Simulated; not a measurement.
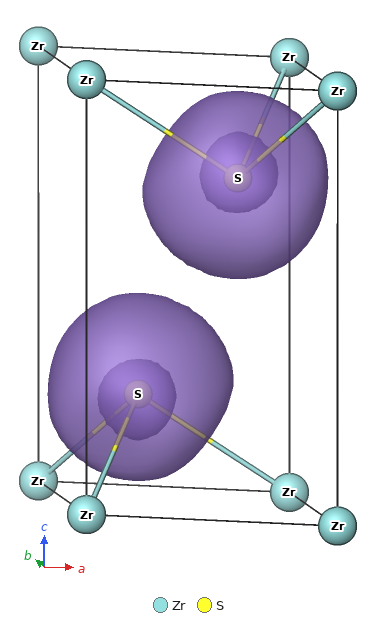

Figure. ZrS2. Isosurface of the ELF at 0.7 (purple), seen slightly off an axis. Core shells and regions of very low density are left out. Sticks mark near contacts.

Space group P-3m1; a structure from a database of computed crystals, not necessarily the ambient phase.

Method: Kohn-Sham DFT of a periodic cell, r2SCANh, built-in PAW.

Core electrons are frozen (PAW), and the valence fields are smoothed inside the atomic spheres.

Q: Where are the electrons localised?

A: At this value the surface marks out two regions wrapped around S (the valence shell of each), counted in one cell of 3 atoms. Regions shared between cells count once. Profiles from the grid: Zr–S (2.57 Å): the ELF peaks at about 0.85 in the valence shell of S, 0.8 Å from its nucleus, and is about 0.40 at the midpoint.

The r2SCANh cell relaxation behind this (3 atoms in its input) took 78 s on 2 threads of Arm Neoverse V1, with a peak memory of 1.1 GiB. The host was shared, and the program was a development build.
